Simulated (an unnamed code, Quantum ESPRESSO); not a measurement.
# LiF (Griceite): Raman and infrared activity, part 3 of 3

Aim: Raman and infrared lines of LiF (Griceite).

Quantum ESPRESSO 8.0 development, patched; DFT LDA, scalar-relativistic, plane waves, PseudoDojo norm-conserving pseudopotentials.

So far. Step 5 (Zone-centre response): The acoustic modes at Γ come out as far as 3.4 cm⁻¹ from zero, where they should vanish, a small numerical error; the Born charges miss their sum rule by 4.0e-5 e, which is good. Step 6 (Zone-centre analysis): The rule moves no optical mode by more than 0.1 cm⁻¹. The relaxed cell has a = 3.905 Å (conventional setting).

**8. Sum rules set otherwise (asr no)**

Without the rule the raw error of the acoustic modes shows.

Contents of dynmat.in:

```
 &input
    fildyn='g.dyn',
    asr='no',
    fileig='dynmat.eig',
    lperm=.true.,
 /
```

Started as:

```console
dynmat.x -in dynmat.in > dynmat.out
```

The log of the run:

```text
[banner, memory and clock lines left out]
Program DYNMAT v.8.0dev

     Reading Dynamical Matrix from file g.dyn
     ...Force constants read
     ...epsilon and Z* read
     ...Raman cross sections read
     A direction for q was not specified:TO-LO splitting will be absent

     Polarizability (A^3 units)
     multiply by 0.729231 for Clausius-Mossotti correction (not under assume_isolated = 'mt')
         1.319580   -0.000000    0.000000
        -0.000000    1.319580    0.000000
        -0.000000    0.000000    1.319580

     IR activities are in (D/A)^2/amu units

# mode   [cm-1]    [THz]      IR
    1      3.44    0.1031    0.0000
    2      3.44    0.1031    0.0000
    3      3.44    0.1031    0.0000
    4    342.86   10.2785    4.9261
    5    342.86   10.2785    4.9261
    6    342.86   10.2785    4.9261

Electronic dielectric permittivity tensor (relative, adimensional)
         2.113924   -0.000000    0.000000
        -0.000000    2.113924    0.000000
        -0.000000    0.000000    2.113924

 ... with zone-center polar mode contributions
         8.117961    0.000000    0.000000
         0.000000    8.117961    0.000000
         0.000000    0.000000    8.117961
```

Zone-centre frequencies as printed; negative means imaginary. Modes:

```tsv
mode	frequency (cm⁻¹)
1	3.44
2	3.44
3	3.44
4	342.9
5	342.9
6	342.9
```

Against the first rule no mode moves by more than 3.5 cm⁻¹.

**9. The LO-TO splitting (1 0 0)**

A longitudinal polar mode sets up a macroscopic field that stiffens it; the term hangs on the direction from which q goes to zero.

Contents of dynmat.in:

```
 &input
    fildyn='g.dyn',
    asr='simple',
    fileig='dynmat.eig',
    q(1)=1.0,
    q(2)=0.0,
    q(3)=0.0,
 /
```

Started as:

```console
dynmat.x -in dynmat.in > dynmat.out
```

The log of the run:

```text
[banner, memory and clock lines left out]
Program DYNMAT v.8.0dev

     Reading Dynamical Matrix from file g.dyn
     ...Force constants read
     ...epsilon and Z* read
     ...Raman cross sections read

     Polarizability (A^3 units)
     multiply by 0.729231 for Clausius-Mossotti correction (not under assume_isolated = 'mt')
         1.319580   -0.000000    0.000000
        -0.000000    1.319580    0.000000
        -0.000000    0.000000    1.319580

     IR activities are in (D/A)^2/amu units

# mode   [cm-1]    [THz]      IR
    1     -0.00   -0.0000    0.0000
    2     -0.00   -0.0000    0.0000
    3     -0.00   -0.0000    0.0000
    4    342.85   10.2783    4.9260
    5    342.85   10.2783    4.9260
    6    671.87   20.1421    4.9260
```

Numbers from this step:

```
highest mode moved by the LO-TO term : 671.9 cm⁻¹
```

Zone-centre frequencies as printed; negative means imaginary. Modes:

```tsv
mode	frequency (cm⁻¹)
1	0
2	0
3	0
4	342.9
5	342.9
6	671.9
```

The field moves one mode, from 343 to 672 cm⁻¹; the others stay.

**10. The same in the unnamed code**

A second program on the same cell, potentials, cutoff and meshes tests the implementation of the phonon response, not its convergence. Its field response is summed in its own way. Its k mesh is centred on Γ.

This step: DFT LDA, scalar-relativistic, plane waves, PseudoDojo norm-conserving pseudopotentials (unnamed code).

Contents of input.yaml:

```yaml
crystal:
  lattice:
    - [-1.9524803882, 0.0, 1.9524803882]
    - [0.0, 1.9524803882, 1.9524803882]
    - [-1.9524803882, 1.9524803882, 0.0]
  atoms:
    - { symbol: Li, position: [0.0, 0.0, 0.0] }
    - { symbol: F, position: [0.5, 0.5, 0.5] }
kpoints:
  mp_grid: { grid: [8, 8, 8] }
hamiltonian:
  xc: lda
  pseudopotentials: { kind: nc, accuracy: standard }
scf:
  occupations: { method: fixed }
output:
  eigenvalues: true
basis:
  ecutwfc: 1142.878
phonons:
  method: dfpt
  dielectric: true
  rigid_motions: translations
  raman: true
```

Started as:

```console
dft run input.yaml --threads 2 --pin off --max-ram 4096MiB --backend cpu --events-out ev --progress --plain --runs-dir out
```

The log of the run:

```text
Warning: basis.ecutwfc = 1142.878 eV is below the records' recommended 1142.878222 eV, and the density's cutoff is lower with it unless basis.ecutrho_ratio is high enough to keep the records' density cutoff: compare with a run at a higher cutoff
Engine: dft, x86_64-unknown-linux-gnu
Pseudopotentials: kind: nc
Pseudopotential: Li, nc, valence charge 3, recommended cutoff 1006.821291 eV (normal), Li.nc.paw (PseudoDojo's, or run here from an input of PseudoDojo's; its table is named by hamiltonian.pseudopotentials.accuracy)
Pseudopotential: F, nc, valence charge 7, recommended cutoff 1142.878222 eV (normal), F.nc.paw (PseudoDojo's, or run here from an input of PseudoDojo's; its table is named by hamiltonian.pseudopotentials.accuracy)
Functional definition: SPW92
  exchange = slater_x
  correlation = pw_c
Crystal: 2 atoms, lattice volume = 14.886 Å³
Basis set: ecut = 1142.878 eV, 1291 PW (Γ), exchange–correlation on 64×64×64 points (8 copies of the dense FFT grid, shifted against one another)
Bands: 9, of which v1, the nominal top of the filled ones, is band 5 counted from 1 (4 counted from 0)
Symmetry: 48 space group operations
k-points: 59 of 512 (irreducible under 8 space group operations, time reversal used)
Non-local potential: Li, projectors of the file, l = 0: 2, l = 1: 2
Non-local potential: F, projectors of the file, l = 0: 2, l = 1: 2, l = 2: 1
Initial density: superposition of atomic densities (chi_scale 0.1, normalization cell, long waves kept (reshape's long-wave potential 0.00 eV rms))
Initial wavefunctions: pseudopotential atomic-orbital guess
Functional: x = slater, c = lda
SCF iter   1: F=—  HF=-866.383020 eV  |F-HF|=—  |Δ(HF+E_count)|=         —  Δρ=7.57e-2  dr2=3.56e-1  ethr=3.10e-3  ⟨swp⟩=4.6  Hψ=3289  notcnv=0  defer=107
preconditioner: auto → none  [insulator: Δε(μ)=9.253 eV  Ē_g=22.731 eV  n_scr=0 (ndim 8)  ℏωp=27.2 eV  f_vac=0.000  ε∞_Penn≈2.4]
SCF iter   2: F=—  HF=-866.213455 eV  |F-HF|=—  |Δ(HF+E_count)|=   1.70e-1  Δρ=3.02e-2  dr2=6.62e-2  ethr=3.10e-3  ⟨swp⟩=2.0  Hψ=1127  notcnv=0  defer=112
SCF iter   3: F=—  HF=-866.186545 eV  |F-HF|=—  |Δ(HF+E_count)|=   2.69e-2  Δρ=1.38e-2  dr2=1.44e-2  ethr=6.62e-4  ⟨swp⟩=2.0  Hψ=946  notcnv=0  defer=116
SCF iter   4: F=—  HF=-866.181806 eV  |F-HF|=—  |Δ(HF+E_count)|=   4.74e-3  Δρ=2.51e-3  dr2=1.55e-4  ethr=1.44e-4  ⟨swp⟩=2.6  Hψ=854  notcnv=0  defer=116
SCF iter   5: F=—  HF=-866.181822 eV  |F-HF|=—  |Δ(HF+E_count)|=   1.58e-5  Δρ=1.02e-4  dr2=5.16e-7  ethr=1.55e-6  ⟨swp⟩=1.4  Hψ=562  notcnv=0  defer=116
SCF iter   6: F=—  HF=-866.181826 eV  |F-HF|=—  |Δ(HF+E_count)|=   3.90e-6  Δρ=1.11e-5  dr2=5.38e-9  ethr=5.16e-9  ⟨swp⟩=2.6  Hψ=802  notcnv=0  defer=51
SCF iter   7: F=-866.181826 eV  HF=-866.181826 eV  |F-HF|=3.75e-12  |Δ(HF+E_count)|=  3.94e-10  Δρ=8.67e-7  dr2=1.50e-11  ethr=1.00e-12  ⟨swp⟩=6.9  Hψ=3463  notcnv=0
SCF 1 converged in 7 iterations: F = -866.181826 eV  dr2 = 1.50e-11
DFPT response loops at Γ: preconditioner auto → none (the input reference at scf.mixing.eps_inf says where Resta's filter doesn't serve); β = 0.50; Broyden in place of MSR1
── the response to a field inside a basis, on 8×8×8 k-points: an SCF that follows is theirs, and a resumed run solves both again ──
Bands: 6, of which v1, the nominal top of the filled ones, is band 5 counted from 1 (4 counted from 0)
k-points: 60 of 512 (irreducible under 12 space group operations)
Initial density: handed on by an earlier stage of this run
Initial wavefunctions: pseudopotential atomic-orbital guess (no wavefunctions were taken with the density)
Eigensolver: Dense (60 Hₖ)
SCF iter   1: F=—  HF=-866.180747 eV  |F-HF|=—  |Δ(HF+E_count)|=         —  Δρ=1.29e-4  dr2=1.64e-7  ethr=1.00e-1
preconditioner: auto → none  [insulator: Δε(μ)=9.880 eV  Ē_g=18.639 eV  n_scr=0 (ndim 8)  ℏωp=27.2 eV  f_vac=0.000  ε∞_Penn≈3.1]
SCF iter   2: F=—  HF=-866.180747 eV  |F-HF|=—  |Δ(HF+E_count)|=   5.32e-7  Δρ=6.32e-5  dr2=3.89e-8  ethr=1.64e-9
SCF iter   3: F=—  HF=-866.180747 eV  |F-HF|=—  |Δ(HF+E_count)|=   1.83e-7  Δρ=1.37e-5  dr2=1.17e-8  ethr=3.89e-10
SCF iter   4: F=-866.180747 eV  HF=-866.180747 eV  |F-HF|=4.77e-12  |Δ(HF+E_count)|=   1.63e-9  Δρ=6.95e-7  dr2=1.25e-11  ethr=1.17e-10
SCF 1 converged in 4 iterations: F = -866.180747 eV  dr2 = 1.25e-11
DFPT response loops at Γ: mixed as the last ones told, above
DFPT response loops at Γ: mixed as the last ones told, above
DFPT response loops at Γ: mixed as the last ones told, above
SCF converged after 7 iterations
Free energy (F): -866.181826 eV
Harris-Foulkes:  -866.181826 eV  (|F-HF|=3.75e-12)
Internal energy: -866.181826 eV  (E = F + TS)
E sigma→0 (E₀):  -866.181826 eV
Fermi energy:    1.284937 eV
--- Per-component energies (eV) ---
  E_band       = -112.514460
  E_kinetic    = 583.447103
  E_local      = -698.490686  (includes V_loc(G=0)·N_el)
  E_nonlocal   = -197.022779
  E_hartree    = 213.241318
  E_xc         = -192.672809
  E_vxc        = -226.930742  (∫ρ·V_xc dr)
  E_ewald      = -574.683974
  E_smearing   = -0.000000  (= −TS)
  E_closure    = 0.000000  (closes the sum)
  Σ components = -866.181826   (vs F -866.181826, Δ=0.00e0)
--- Band table (eV; the first three rows and the last of 59) ---
  k-point 0: bands = ["-38.2290", "-18.4823", "1.2849", "1.2849", "1.2849", "11.0398", "26.0040", "26.0040", "26.0040"]
  k-point 1: bands = ["-38.2140", "-18.4139", "0.7997", "1.2442", "1.2442", "11.4538", "22.3404", "24.1993", "24.1993"]
  k-point 2: bands = ["-38.1779", "-18.2409", "-0.2517", "1.1492", "1.1492", "12.1428", "19.6963", "22.2764", "22.2764"]
  k-point 58: bands = ["-38.1016", "-17.6054", "-2.2361", "0.1133", "0.1133", "16.6083", "17.8224", "19.6480", "22.1808"]
--- Phonons (Γ-DFPT): 2 representative perturbations + reference, on 59 of 512 k-points (Σ response iterations 7) ---
  k mesh reduced under 8 symmetry operations, with k and −k counted as one. Each operation leaves every solved perturbation unchanged. A smaller set is not considered because the run solves the response to a homogeneous field
  ASR residual: 1.098e-3 → 0.000e0 eV/Å²; symmetrization residual: 6.663e-7 eV/Å²
  ASR residual per site (eV/Å²): 2.18e-4 1.10e-3
  Γ frequencies (cm⁻¹): 0.00 0.00 0.00 342.79 342.79 342.79
  ε∞ (high-frequency dielectric tensor):
        2.113860    -0.000000     0.000000
        0.000000     2.113860    -0.000000
        0.000000     0.000000     2.113860
  ε⁰ (static dielectric tensor: ions relaxed, cell fixed):
        8.120225    -0.000000     0.000000
        0.000000     8.120225     0.000000
        0.000000     0.000000     8.120225
  ε⁰ − ε∞ (ionic part):
        6.006365    -0.000000     0.000000
       -0.000000     6.006365     0.000000
        0.000000     0.000000     6.006365
  softest optical mode at Γ: 342.79 cm⁻¹; the repairs (sum rule, projections) moved no ω² at Γ by more than (3.98 cm⁻¹)²
  Born effective charges Z* (e; rows j = field, columns β = displacement):
    site 0:
         1.04181    0.00000    0.00000
        -0.00000    1.04181    0.00000
         0.00000    0.00000    1.04181
    site 1:
        -1.04181   -0.00000    0.00000
         0.00000   -1.04181    0.00000
        -0.00000   -0.00000   -1.04181
  Z* charge neutrality: 3.926e-5 e pre-enforcement
  k-mesh period / interband length: 22.1 Å / 0.78 Å = 28.21 at k = (0.0000, 0.0000, -0.5000), direct gap 11.189 eV — 14 or more, which is no proof of convergence
  Raman tensors (in the event stream and the table raman_tensors.tsv): an entry may err by 4.0e-5 Å², one of the second-order susceptibility by 2.4e-21 pm/V (basis, points and sum rule); their sum over the sites missed zero by 2.432e-22 Å² ahead of its enforcement
  optical modes at Γ without the LO–TO term, one row a degenerate level:
      ω (cm⁻¹)  modes    IR ((D/Å)²/amu)  static Raman (Å⁴/amu)  depolarisation
        342.79      3            14.7783                 0.0000               —
  optical modes at Γ + LO–TO along q̂ = [1.0000, 0.0000, 0.0000]:
      ω (cm⁻¹)  modes    IR ((D/Å)²/amu)  static Raman (Å⁴/amu)  depolarisation
        342.79      2             9.8522                 0.0000               —
        671.86      1             4.9261                 0.0000               —
  optical modes at Γ + LO–TO along q̂ = [0.0000, 1.0000, 0.0000]:
      ω (cm⁻¹)  modes    IR ((D/Å)²/amu)  static Raman (Å⁴/amu)  depolarisation
        342.79      2             9.8522                 0.0000               —
        671.86      1             4.9261                 0.0000               —
  optical modes at Γ + LO–TO along q̂ = [0.0000, 0.0000, 1.0000]:
      ω (cm⁻¹)  modes    IR ((D/Å)²/amu)  static Raman (Å⁴/amu)  depolarisation
        342.79      2             9.8522                 0.0000               —
        671.86      1             4.9261                 0.0000               —
```

Run time: 29 s. Hardware: 2 threads; peak memory 0.52 GiB; 55 s of CPU time.

Numbers from this step:

* sum-rule residual before enforcement: 0.001098 eV/Å²
* miss of the charge sum rule: 3.93e-5 e
* highest optical zone-centre mode (no LO-TO term): 342.8 cm⁻¹
* lowest optical zone-centre mode: 342.8 cm⁻¹
* mean static dielectric constant: 8.120

Transverse modes. Infrared lines, with heights relative to the strongest:

```tsv
position (cm⁻¹)	label	IR intensity ((D/Å)²/amu), degenerate modes summed, relative
343	T1u	100
```

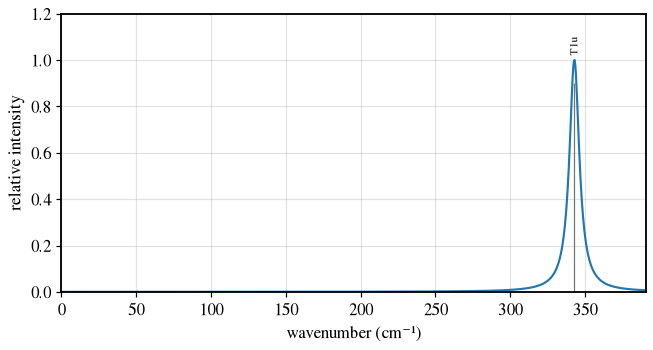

The infrared spectrum, broadened with Lorentzians of width 8 cm⁻¹; bars mark the lines.

**11. The two compared: QE PseudoDojo and the unnamed code, PseudoDojo**

Numbers from this step:

```yaml
root_mean_square_difference: 0.06 cm⁻¹
largest_difference: 0.06 cm⁻¹
```

Frequencies side by side, by row:

```tsv
q (reciprocal lattice)	mode	QE PseudoDojo (cm⁻¹)	unnamed code, PseudoDojo (cm⁻¹)
0 0 0	1	0	0
0 0 0	2	0	0
0 0 0	3	0	0
0 0 0	4	342.9	342.8
0 0 0	5	342.9	342.8
0 0 0	6	342.9	342.8
```

The two runs side by side. Further quantities:

```tsv
quantity	QE PseudoDojo	unnamed code, PseudoDojo
mean ε∞	2.114	2.114
largest Born charge in size (e; the first before, the second after the charge sum rule)	1.042	1.042
summed IR intensity ((D/Å)²/amu)	14.78	14.78
```

At the zone centre the largest difference (acoustic modes at Γ apart) is 0.02 % of the highest mode.

**12. Summary of results**

```yaml
space_group_after_relaxation: Fm-3m
volume_per_atom: 7.44 Å³
gap_on_the_k_mesh: 9.75 eV
highest_optical_zone_centre_mode_no_lo_to_term: 342.9 cm⁻¹
highest_mode_moved_by_the_lo_to_term: 671.9 cm⁻¹
mean_high_frequency_dielectric_constant: 2.11
largest_born_charge_in_size_third_of_the_trace: 1.04 e
mean_static_dielectric_constant: 8.12
imaginary_optical_modes_at_the_zone_centre_no_q_mesh_in_this_session: none
largest_difference_from_dft_pseudodojo: 0.06 cm⁻¹
```

In words: No mode is Raman active in this structure; the strongest infrared line lies at 343 cm⁻¹. At the LDA level the optical modes of LiF (Griceite) at the zone centre (no LO-TO term) lie at 343 cm⁻¹. Along the directions run, the highest mode that the macroscopic field moves lies at 672 cm⁻¹. Lattice motion raises the mean dielectric constant from 2.114 to 8.118. The Born charge of Li is 1.042 e against a formal charge of +1, close to the ionic value. The Lyddane-Sachs-Teller relation holds: (ωLO/ωTO)² is 3.84 and ε₀/ε∞ is 3.84. QE PseudoDojo and the unnamed code, PseudoDojo agree to 0.06 cm⁻¹ (0.02 % of the highest mode compared) on all solved modes but the acoustic ones at Γ, without the LO-TO term. These are harmonic frequencies at zero temperature: anharmonic shifts and linewidths and thermal expansion are left out. The build is a development version in which the Raman tensors of release 7.5 are mended; dynmat.x leaves out the electro-optic term of LO lines.

[Host names and launcher messages were left out of these logs when they were recorded.]

[Logs are printed without paths, hosts, clocks, repeated set-up lines and the standing remarks that a program may print on its own settings, such as how far it seeks lower states.]

[Hosts, paths, dates, database ids (printed as entryN), source tags and the programs' standing remarks are cut or masked in the printed files.]
